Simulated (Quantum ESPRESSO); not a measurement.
# A series of single points on Ta

System: Ta (1 atom in the cell).
Method: Kohn-Sham DFT of a periodic cell, r2SCAN, SG15 PBE 1.2, no spin polarisation (Quantum ESPRESSO 7.5).

The 7 runs differ only in the geometry, by an even scaling of the cell at fixed fractional positions. The structure derives from an entry of the Crystallography Open Database.

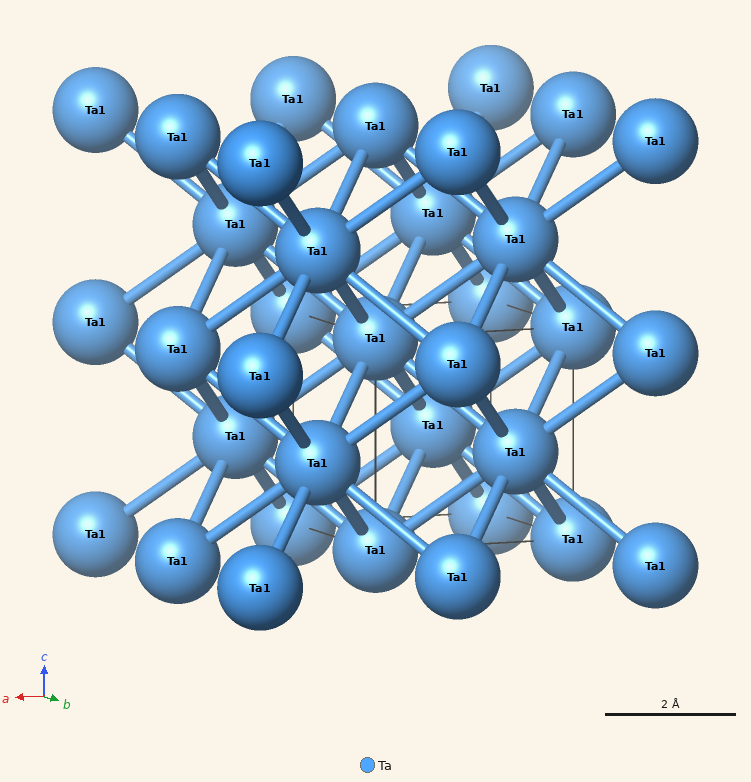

Figure 1. The structure of run 4 (ball-and-stick view of the cell 2 times as large as that of the calculation, set on its symmetry axes, repeated 2 × 2 × 2, seen at an oblique angle; atoms are numbered from 1 in the order of the input).

## Input of run 4
```
&CONTROL
  calculation = 'scf'
  prefix = 'pwscf'
  outdir = './tmp'
  pseudo_dir = './pseudo'
  tprnfor = .true.
  tstress = .true.
  disk_io = 'nowf'
/
&SYSTEM
  ibrav = 0
  nat = 1
  ntyp = 1
  ecutwfc = 75
  nbnd = 21
  input_dft = 'r2scan'
  occupations = 'smearing'
  smearing = 'fd'
  degauss = 0.00367493
  nosym = .true.
  nr1 = 32
  nr2 = 32
  nr3 = 32
/
&ELECTRONS
  conv_thr = 1d-08
  electron_maxstep = 120
  mixing_beta = 0.5
/
ATOMIC_SPECIES
Ta   180.9479 Ta_ONCV_PBE-1.2.upf
CELL_PARAMETERS angstrom
  -1.6512800000    1.6512800000    1.6512800000
   1.6512800000   -1.6512800000    1.6512800000
   1.6512800000    1.6512800000   -1.6512800000
ATOMIC_POSITIONS crystal
Ta     0.0000000000    0.0000000000    0.0000000000
K_POINTS automatic
8 8 8 0 0 0
```

Command:
```bash
OMP_NUM_THREADS=1 mpirun -n 2 pw.x -nk 2 -in pw.in > pw.out
```

Run 6 differs from it as follows:
```diff
-  -1.6512800000    1.6512800000    1.6512800000
-   1.6512800000   -1.6512800000    1.6512800000
-   1.6512800000    1.6512800000   -1.6512800000
+  -1.6730098603    1.6730098603    1.6730098603
+   1.6730098603   -1.6730098603    1.6730098603
+   1.6730098603    1.6730098603   -1.6730098603
```

## Results, with one run withheld

```tsv
run	volume per atom (Å³)	free energy per atom, from the lowest run given (meV)	pressure (GPa)
1	16.930	0.00	0.81
2	17.290	3.47	−3.88
3	17.650	16.87	−8.03
4	18.010	39.04	−11.69
5	18.371	68.95	−14.92
6	18.731	?	?
7	19.091	148.36	−20.24
```

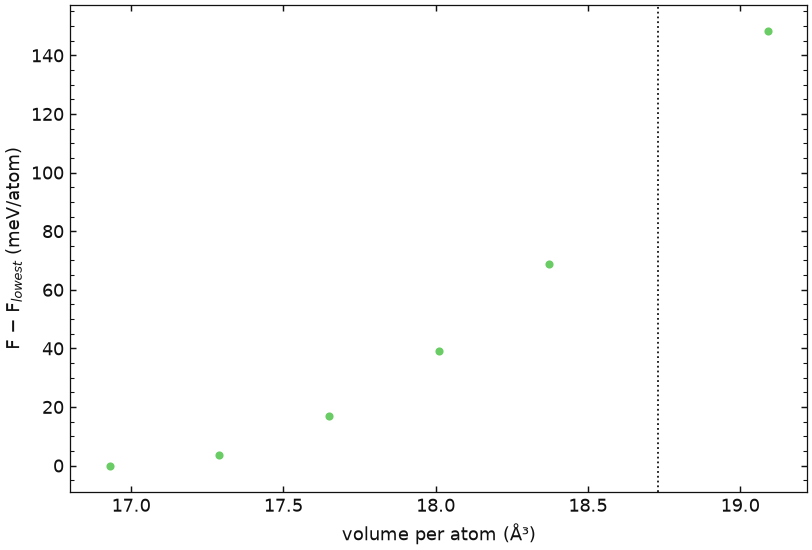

Figure 2. Free energy per atom of the runs given; the dotted line marks run 6.

Fit the runs given and predict run 6.

A cubic polynomial in V^(−2/3) (the Birch–Murnaghan form), fitted to the 6 runs given, misses them by at most 0.03 meV per atom. With x = V^(−2/3) − 0.14632 Å⁻², it reads F = 29.222 − 11710 x + 1.149e+06 x² + 3.4809e+06 x³ (meV per atom). At run 6 it gives 105.66 meV per atom, and the run itself gives 105.67. The slope of the fit gives a pressure −dF/dV of −17.72 GPa there, and the run prints −17.76 GPa. The fit has its minimum at 16.991 Å³ per atom, where V d²F/dV² gives 230 GPa: the bulk modulus at this level, since symmetry fixes the shape and the positions.

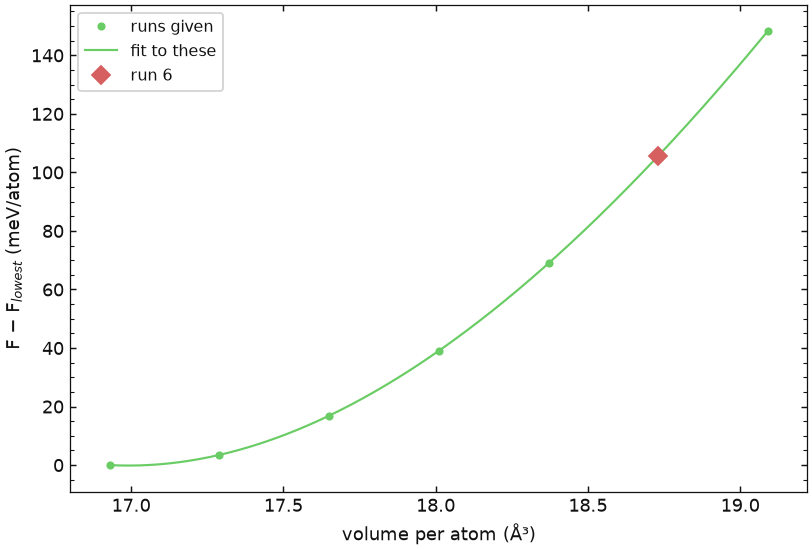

Figure 3. The fit and the withheld run.

## Some lines of the output (run 6)
```
[...]
     number of k points=   260  Fermi-Dirac smearing, width (Ry)=  0.0037
     total energy              =    -495.16472491 Ry
     total energy              =    -495.38591055 Ry
     total energy              =    -495.39741767 Ry
     total energy              =    -495.39827093 Ry
     total energy              =    -495.39829581 Ry
     total energy              =    -495.39829938 Ry
     total energy              =    -495.39829969 Ry
     total energy              =    -495.39829974 Ry
     the Fermi energy is    27.9901 ev
!    total energy              =    -495.39829974 Ry
     The total energy is F=E-TS. E is the sum of the following terms:
     Computing stress (Cartesian axis) and pressure
          total   stress  (Ry/bohr**3)                   (kbar)     P=     -177.58
```

Notes: Further notes kept with the run: potentials made for another functional. Points of doubt noted for this run: coarse mesh; potentials made for another functional. Spin–orbit coupling is left out, which matters for Ta.

Run times: 7 timed runs behind this (r2SCAN single point) took 2 to 2.2 min of wall time each (median 2 min), on 2 MPI ranks of Arm Neoverse V1. The hosts were shared with other jobs.
